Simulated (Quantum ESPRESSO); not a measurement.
# K K-edge XANES of K4Br2O (I4/mmm), part 3 of 5

Wanted: the K K-edge spectrum of K4Br2O (I4/mmm), site by site, with its photon-energy scale.

Quantum ESPRESSO 7.5; X-ray absorption near-edge structure, plane-wave PAW LDA, one-electron final states by a Lanczos continued fraction.

So far. Step 5 (Spectrum without a core hole, K atom 5): Main maxima below 30 eV (height): 5.1 eV (1.39), 14.7 eV (1.82), 15.9 eV (1.84), 22.0 eV (1.30), 24.3 eV (1.20) and 29.9 eV (1.38). 

### 10. Spectrum with FCH, K atom 3

The Lanczos recursion gives the spectrum without computing empty bands; each polarisation needs a run of its own on the full k mesh. xe0 is set between filled and empty states, and states below it are cut. The file of filecore holds the core orbital, taken from the hole-free data set.

The input, xspectra.in:

```
&input_xspectra
   calculation='xanes_dipole', edge='K'
   prefix='x', outdir='tmp', xiabs=2, xe0=4.1361
   xonly_plot=.false., x_save_file='xanes.sav'
   xniter=3000, xcheck_conv=20, xerror=0.005
   xcoordcrys=.false., xepsilon(1)=1, xepsilon(2)=0, xepsilon(3)=0
/
&plot
   xnepoint=413, xemin=-10, xemax=45, terminator=.true., cut_occ_states=.true.
   xgamma=0.4
/
&pseudos
   filecore='../K.wfc'
/
&cut_occ
   cut_desmooth=0.1, cut_stepl=0.05, cut_stepu=0.05, cut_ierror=1e-5
/
4 3 4 0 0 0
```

xspectra_1.in, as its differences from xspectra.in of step 10:

```diff
@@ -5,3 +5,3 @@
    xniter=3000, xcheck_conv=20, xerror=0.005
-   xcoordcrys=.false., xepsilon(1)=1, xepsilon(2)=0, xepsilon(3)=0
+   xcoordcrys=.false., xepsilon(1)=0, xepsilon(2)=0, xepsilon(3)=1
 /
```

On the command line:

```sh
$ OMP_NUM_THREADS=1 mpirun --oversubscribe --bind-to none -np 4 xspectra.x -nk 4 -in xspectra.in > xspectra.out
```

What it wrote:

```text
     [... banner and references ...]
Reading input_file

     calculation: xanes_dipole

     xepsilon  [cartesian coordinates]:   1.000000   0.000000   0.000000

     xonly_plot: FALSE
        => complete calculation: Lanczos + spectrum plot

     filecore (core-wavefunction file): ../K.wfc

     main plot parameters:
        cut_occ_states: TRUE
        gamma_mode:  constant
        -> using xgamma [eV]:  0.40
        xemin [eV]: -10.00
        xemax [eV]:  45.00
        xnepoint:  413
        xe0 [eV]:   4.136100 (energy zero read in input file)

     WARNING: variable ef_r is obsolete

                      Reading SCF save directory: x.save

     tmp/x.save/

     Exchange-correlation= PZ
                           (   1   1   0   0   0   0   0)

     G-vector sticks info

                           Getting the Fermi energy

     From SCF save directory:
        ehomo [eV]:    4.0430 (highest occupied level)
        elumo [eV]:    4.2291 (lowest occupied level)
        ef    [eV]:    4.0430

     -> ef (in eV) will be written in x_save_file

                           Energy zero of the spectrum

     -> ef will NOT be used as energy zero of the spectrum
       (because xe0 read in input file)

     G-vector sticks info

     bravais-lattice index     =            0
     lattice parameter (alat)  =      13.7499  a.u.
     unit-cell volume          =    2952.3061 (a.u.)^3
     number of atoms/cell      =           14
     number of atomic types    =            4
     number of electrons       =       112.00
     number of Kohn-Sham states=           60
     kinetic-energy cutoff     =      49.0000  Ry
     charge density cutoff     =     360.0000  Ry
     Exchange-correlation= PZ
                           (   1   1   0   0   0   0   0)

     celldm(1)=  13.749891  celldm(2)=   0.000000  celldm(3)=   0.000000
     celldm(4)=   0.000000  celldm(5)=   0.000000  celldm(6)=   0.000000

     crystal axes: (cart. coord. in units of alat)
               a(1) = (   0.707107  -0.707107   0.000000 )
               a(2) = (   0.707107   0.707107   0.000000 )
               a(3) = (  -0.353553   0.353553   1.135700 )

     reciprocal axes: (cart. coord. in units 2 pi/alat)
               b(1) = (  0.707107 -0.707107  0.440257 )
               b(2) = (  0.707107  0.707107  0.000000 )
               b(3) = ( -0.000000  0.000000  0.880514 )

     PseudoPot. #1 for Br:     Pseudo is Projector augmented-wave + core cor, Zval =  7.0

     ../pp/K.lda-spn-kjpaw-1sch.UPF
     Pseudo is Projector augmented-wave + core cor, Zval = 10.0
     Shape of augmentation charge: PSQ
     Using radial grid of 1165 points,  6 beta functions with:
                l(1) =   0
                l(2) =   0
                l(3) =   1
                l(4) =   1
                l(5) =   2
[...]
Q(r) pseudized with 0 coefficients

     ../pp/K.lda-spn-kjpaw.UPF
     Pseudo is Projector augmented-wave + core cor, Zval =  9.0
     Shape of augmentation charge: PSQ
     Using radial grid of 1165 points,  6 beta functions with:
[...]
Q(r) pseudized with 0 coefficients

     ../pp/O.lda-n-kjpaw.UPF
     Pseudo is Projector augmented-wave + core cor, Zval =  6.0
     Shape of augmentation charge: PSQ
     Using radial grid of 1095 points,  4 beta functions with:
[...]
l(2) =   0
                l(3) =   1
                l(4) =   1
     Q(r) pseudized with 0 coefficients

     atomic species   valence    mass     pseudopotential
     Br                7.00     1.00000     Br( 1.00)
     K0               10.00     1.00000     K ( 1.00)
     K                 9.00     1.00000     K ( 1.00)
     O                 6.00     1.00000     O ( 1.00)

      4 Sym. Ops. (no inversion) found

   Cartesian axes

     site n.     atom                  positions (alat units)
         1        Br     tau(   1) = (   0.3535534  -0.3535534   0.3318516  )
         2        Br     tau(   2) = (   0.3535534   0.3535534   0.3318516  )
[...]
k(    4) = (   0.0000000   0.0000000   0.6603856), wk =   0.0416667
        k(    5) = (   0.2357023   0.2357023   0.0000000), wk =   0.0416667
[...]
k(   46) = (   1.0017346  -0.0589256   0.5503214), wk =   0.0416667
        k(   47) = (   1.0017346  -0.0589256   0.7704499), wk =   0.0416667
        k(   48) = (   1.0017346  -0.0589256   0.9905784), wk =   0.0416667

     Dense  grid:   340565 G-vectors     FFT dimensions: (  90,  90, 108)

     Smooth grid:   136795 G-vectors     FFT dimensions: (  64,  64,  80)

     The potential is recalculated from file :
     tmp/x.save/charge-density

     Starting wfcs are   88 atomic wfcs
     Checking if some PAW data can be deallocated...

               Reading core wavefunction file for the absorbing atom

     ../K.wfc successfully read

                              Attributing the PAW radii
                     for the absorbing atom [units: Bohr radius]

        PAW proj 1: r_paw(l= 0)= 1.95  (1.5*r_cut)
        PAW proj 2: r_paw(l= 0)= 1.95  (1.5*r_cut)
        PAW proj 3: r_paw(l= 1)= 2.40  (1.5*r_cut)
        PAW proj 4: r_paw(l= 1)= 2.40  (1.5*r_cut)
        PAW proj 5: r_paw(l= 2)= 2.55  (1.5*r_cut)
        PAW proj 6: r_paw(l= 2)= 2.55  (1.5*r_cut)

        NB: The calculation will not necessary use all these r_paw values.
            - For a edge in the electric-dipole approximation,
              only the r_paw(l=1) values are used.
            - For a K edge in the electric-quadrupole approximation,
              only the r_paw(l=2) values are used.

            - For a L2 or L3 edge in the electric-quadrupole approximation,

              all projectors (s, p and d) are used.

                          Starting XANES calculation
                     in the electric dipole approximation

     Method of calculation based on the Lanczos recursion algorithm
        - STEP 1: Construction of a kpoint-dependent Lanczos basis,
          in which the Hamiltonian is tridiagonal (each 'iter'
          corresponds to the calculation of one more Lanczos vector)
        - STEP 2: Calculation of the cross-section as a continued fraction
          averaged over the k-points.

     ... Begin STEP 1 ...

        Radial transition matrix element(s) used in the calculation of the
        initial vector of the Lanczos basis (|tilde{phi}_abs> normalized)
        | For PAW proj. (l=1) #1: radial matrix element =   0.018187903
        | For PAW proj. (l=1) #2: radial matrix element =   0.022567882

NB: the    12 k-point are not all listed below because npool=  4
        |-------------------------------------------------------------
        ! k-point #     1:  ( 0.0000,  0.0000,  0.0000),  0.0417,   1
        |-------------------------------------------------------------
 okvan= T
        |   Norm of the initial Lanczos vector: 0.14710344E-01
        |   Estimated error at iter     20:   1.01507697
        |   Estimated error at iter     40:   0.29941190
        |   Estimated error at iter     60:   0.35294529
        |   Estimated error at iter     80:   0.18421287
        |   Estimated error at iter    100:   0.11058761
[...]
!   => CONVERGED at iter    580 with error=  0.00457604
        |-------------------------------------------------------------
        ! k-point #     2:  ( 0.0000,  0.0000,  0.2201),  0.0417,   1
        |-------------------------------------------------------------
 okvan= T
        |   Norm of the initial Lanczos vector: 0.14710072E-01
[...]
!   => CONVERGED at iter    600 with error=  0.00498522
        |-------------------------------------------------------------
     [... 9 further k-points ...]
        ! k-point #    12:  ( 0.4714,  0.4714,  0.6604),  0.0417,   1
        |-------------------------------------------------------------
 okvan= T
        |   Norm of the initial Lanczos vector: 0.14707361E-01
[...]
|   Estimated error at iter    580:   0.00968515
        |   Estimated error at iter    600:   0.00992257
        |   Estimated error at iter    620:   0.00556013
        !   => CONVERGED at iter    640 with error=  0.00424608

     Results of STEP 1 successfully written in x_save_file
     x_save_file name:
     ->  xanes.sav
     x_save_file version:  2

     ... End STEP 1 ...

     ... Begin STEP 2 ...

     The spectrum is calculated using the following parameters:
        xe0 [eV]:    4.1361
        the occupied states are elimintate from the spectrum
        xemin [eV]: -10.00
        xemax [eV]:  45.00
        xnepoint:  413
        constant broadening parameter [eV]:    0.400
        Core level energy [eV]:  -3608.
         (from electron binding energy of neutral atoms in X-ray data booklet)

     Cross-section successfully written in xanes.dat

     ... End STEP 2 ...

                                END JOB XSpectra
```

Run time: 6 min. Hardware: 4 MPI ranks of Intel Xeon 6975P-C (Granite Rapids), shared host; peak memory 0.42 GiB.

The K K spectrum, K atom 3, full core hole (charged cell) (energy from the lowest empty level; intensity scaled to a mean of 1 over the first 20 eV; the points at xe0, where the cut of filled states can leave a spike, are interpolated; polarised curves are means over the symmetry-equivalent atoms):

```csv
E (eV),isotropic,ε ⊥ c,ε ∥ c
-2.0,0.04,0.05,0.03
-0.5,0.08,0.09,0.06
1.0,0.34,0.43,0.18
2.5,1.11,1.18,0.95
4.0,1.30,1.58,0.74
5.5,1.26,1.37,1.06
7.0,1.06,0.84,1.51
8.5,0.88,0.96,0.73
10.0,0.65,0.60,0.74
11.5,0.77,0.76,0.78
13.0,1.25,1.10,1.54
14.5,1.57,1.56,1.59
16.0,1.19,1.17,1.23
17.5,0.96,0.90,1.09
19.0,0.83,0.83,0.82
20.5,0.98,1.04,0.88
22.0,0.93,0.90,0.99
23.5,0.92,0.92,0.93
25.0,1.02,1.12,0.81
26.5,0.98,1.06,0.82
28.0,0.97,0.96,0.99
29.5,1.02,0.94,1.18
31.0,0.84,0.91,0.71
```

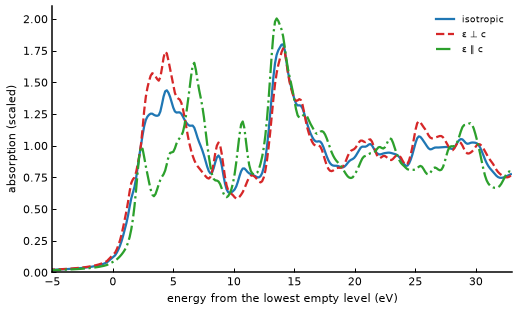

The K K edge, K atom 3, full core hole (charged cell): main maxima at 4.5, 14.1 and 25.3 eV.

Main maxima below 30 eV (height): 4.5 eV (1.44), 8.7 eV (0.92), 14.1 eV (1.80), 21.3 eV (1.01), 25.3 eV (1.07) and 28.8 eV (1.05). 

The hole costs E(hole) − E(ground) = 3608.11 eV, and the lowest empty level of the hole cell lies at 4.23 eV, which puts the zero at 3612.34 eV. One term is added: -19.73 eV, since the hole is spin-paired here and a spin-polarised one costs that much less in the free atom (computed apart). The photon energy is then 3592.61 eV. The tabulated edge of the element is 3608.4 eV. The functional and the charged cell's background leave an error in such absolute values: in the free atom LDA prices this hole 11.1 eV below PBE (computed apart), and PBE is itself good to a few eV.

### 11. Another broadening

The final state's lifetime shortens with energy, so measured features broaden above the edge; the saved Lanczos coefficients are redrawn with a width that grows.

The input, xspectra_plot.in:

```
&input_xspectra
   calculation='xanes_dipole', edge='K'
   prefix='x', outdir='tmp', xiabs=2, xe0=4.1361
   xonly_plot=.true., x_save_file='xanes.sav'
   xniter=3000, xcheck_conv=20, xerror=0.005
   xcoordcrys=.false., xepsilon(1)=1, xepsilon(2)=0, xepsilon(3)=0
/
&plot
   xnepoint=413, xemin=-10, xemax=45, terminator=.true., cut_occ_states=.true.
   gamma_mode='variable', gamma_energy(1)=4, gamma_energy(2)=25, gamma_value(1)=0.37, gamma_value(2)=2.5
/
&pseudos
   filecore='../K.wfc'
/
&cut_occ
   cut_desmooth=0.1, cut_stepl=0.05, cut_stepu=0.05, cut_ierror=1e-5
/
4 3 4 0 0 0
```

On the command line:

```sh
$ OMP_NUM_THREADS=1 xspectra.x -in xspectra_plot.in > xspectra_plot.out
```

What it wrote:

```text
     [... banner and references ...]
Reading input_file
     -------------------------------------------------------------------------

     calculation: xanes_dipole

     xonly_plot: TRUE
        => only the spectrum plot

     main plot parameters:
        cut_occ_states: TRUE
        gamma_mode:  variable
        -> first, constant up to point ( 4.00, 0.37) [eV]
        -> then, linear up to point (25.00, 2.50) [eV]
        -> finally, constant up to xemax
        xemin [eV]: -10.00
        xemax [eV]:  45.00
        xnepoint:  413
[...]
xemin [eV]: -10.00
        xemax [eV]:  45.00
        xnepoint:  413
        energy-dependent broadening parameter:
         -> first, constant up to point ( 4.00, 0.37) [eV]
         -> then, linear up to point (25.00, 2.50) [eV]
         -> finally, constant up to xemax
        Core level energy [eV]:  -3608.
         (from electron binding energy of neutral atoms in X-ray data booklet)

     Cross-section successfully written in xanes.dat

     -------------------------------------------------------------------------
                                END JOB XSpectra
     -------------------------------------------------------------------------
[key lines of the parts left out:]
Fermi level [eV]:   4.0430
```

It took 2.5 s on 1 MPI rank; peak memory 0.05 GiB.

With a Lorentzian half width 0.37 eV up to 4 eV, rising linearly to 2.5 eV at 25 eV, the maxima are 3.1 eV (1.29), 4.3 eV (1.45) and 14.1 eV (1.32).

### 12. Another broadening

The saved Lanczos coefficients are redrawn with another constant width, to see how the features depend on it.

xspectra_plot.in, as its differences from that of step 11:

```diff
@@ -9,3 +9,3 @@
    xnepoint=413, xemin=-10, xemax=45, terminator=.true., cut_occ_states=.true.
-   gamma_mode='variable', gamma_energy(1)=4, gamma_energy(2)=25, gamma_value(1)=0.37, gamma_value(2)=2.5
+   xgamma=0.15
 /
```

What it wrote:

```text
     [... banner and references ...]
Reading input_file
     -------------------------------------------------------------------------

     calculation: xanes_dipole

     xonly_plot: TRUE
        => only the spectrum plot

     main plot parameters:
        cut_occ_states: TRUE
        gamma_mode:  constant
        -> using xgamma [eV]:  0.15
        xemin [eV]: -10.00
        xemax [eV]:  45.00
        xnepoint:  413
        xe0 [eV]:   4.136100 (energy zero read in input file)

     WARNING: variable ef_r is obsolete

[...]
Using the following parameters:
        xe0 [eV]:    4.1361
        the occupied states are elimintate from the spectrum
        xemin [eV]: -10.00
        xemax [eV]:  45.00
        xnepoint:  413
        constant broadening parameter [eV]:    0.150
        Core level energy [eV]:  -3608.
         (from electron binding energy of neutral atoms in X-ray data booklet)

     Cross-section successfully written in xanes.dat

     -------------------------------------------------------------------------
                                END JOB XSpectra
     -------------------------------------------------------------------------
[key lines of the parts left out:]
Fermi level [eV]:   4.0430
```

The job ended after 2.4 s (1 MPI rank; peak memory 0.05 GiB).

With a Lorentzian half width 0.15 eV, the maxima are 1.5 eV (0.71), 2.6 eV (1.40), 3.3 eV (1.39), 4.3 eV (1.69), 13.4 eV (1.99), 14.1 eV (2.22) and 15.5 eV (1.43).

### 13. Supercell with FCH, K atom 5

The holes are 7.3 Å apart. The excited electron is left out and a uniform background balances the charge.

The input, scf.in:

```
&control
   calculation='scf', prefix='x', pseudo_dir='../pp', outdir='tmp', tprnfor=.true.
/
&system
   ibrav=0, nat=14, ntyp=4, nbnd=60
   ecutwfc=49, ecutrho=360
   occupations='fixed'
   tot_charge=1
/
&electrons
   conv_thr=1.4e-07, electron_maxstep=120
   mixing_beta=0.5
/
ATOMIC_SPECIES
Br 1.0 Br.lda-n-kjpaw.UPF
K 1.0 K.lda-spn-kjpaw.UPF
K0 1.0 K.lda-spn-kjpaw-1sch.UPF
O 1.0 O.lda-n-kjpaw.UPF
CELL_PARAMETERS angstrom
  5.14500000 -5.14500000 0.00000000
  5.14500000 5.14500000 0.00000000
  -2.57250000 2.57250000 8.26350000
ATOMIC_POSITIONS crystal
Br   0.64610000 0.00000000 0.29220000
Br   0.14610000 0.50000000 0.29220000
Br   0.35390000 0.00000000 0.70780000
Br   0.85390000 0.50000000 0.70780000
K    0.84470000 0.00000000 0.68940000
K    0.34470000 0.50000000 0.68940000
K    0.15530000 0.00000000 0.31060000
K    0.65530000 0.50000000 0.31060000
K0   0.25000000 0.25000000 0.00000000
K    0.75000000 0.75000000 0.00000000
K    0.75000000 0.25000000 0.00000000
K    0.25000000 0.75000000 0.00000000
O    0.00000000 0.00000000 0.00000000
O    0.50000000 0.50000000 0.00000000
K_POINTS automatic
3 3 3 0 0 0
```

On the command line:

```sh
$ OMP_NUM_THREADS=1 mpirun --oversubscribe --bind-to none -np 4 pw.x -nk 4 -in scf.in > scf.out
```

What it wrote:

```text
     [... banner and references ...]
[banner, memory and clock lines left out]
using ibrav=0 with symmetry is DISCOURAGED, use correct ibrav instead

     G-vector sticks info

     bravais-lattice index     =            0
     lattice parameter (alat)  =      13.7499  a.u.
     unit-cell volume          =    2952.3061 (a.u.)^3
     number of atoms/cell      =           14
     number of atomic types    =            4
     number of electrons       =       112.00
[...]
Forces acting on atoms (cartesian axes, Ry/au):

     atom    1 type  1   force =    -0.00009809    0.01149812   -0.01781325
     atom    2 type  1   force =     0.00009809   -0.01149812   -0.01781325
     atom    3 type  1   force =    -0.00009809    0.01149812    0.01781325
[...]
atom   13 type  4   force =     0.07650344    0.00002498    0.00000000
     atom   14 type  4   force =    -0.07650344   -0.00002498    0.00000000

     Total force =     0.117058     Total SCF correction =     0.000272

     XML data file, charge density, pseudopotentials, collected wavefunctions
[key lines of the parts left out:]
!    total energy              =   -1757.93475600 Ry
convergence has been achieved in  11 iterations
```

Wall time 75 s (4 MPI ranks); peak memory 0.59 GiB; 5 min of CPU time.

Energy with the hole: -414571.975 eV, cores included.

(Continued in part 4 of 5.)

[Banner, clock and machine lines of the logs are left out without a mark of their own.]

[Logs are printed without paths, hosts, clocks, repeated set-up lines and the standing remarks that a program may print on its own settings, such as how far it seeks lower states.]

[Hosts, paths, dates, database ids (printed as entryN), source tags and the programs' standing remarks are cut or masked in the printed files.]

[Lists of maxima count a maximum above −3 eV only where it reaches 4 % of the highest in the window and stands out from its surroundings by 2 % of it (1.5 % where it reaches 55 %); shoulders and weaker maxima are passed over, and of the rest the first, up to two pre-edge ones and the few strongest are named.]
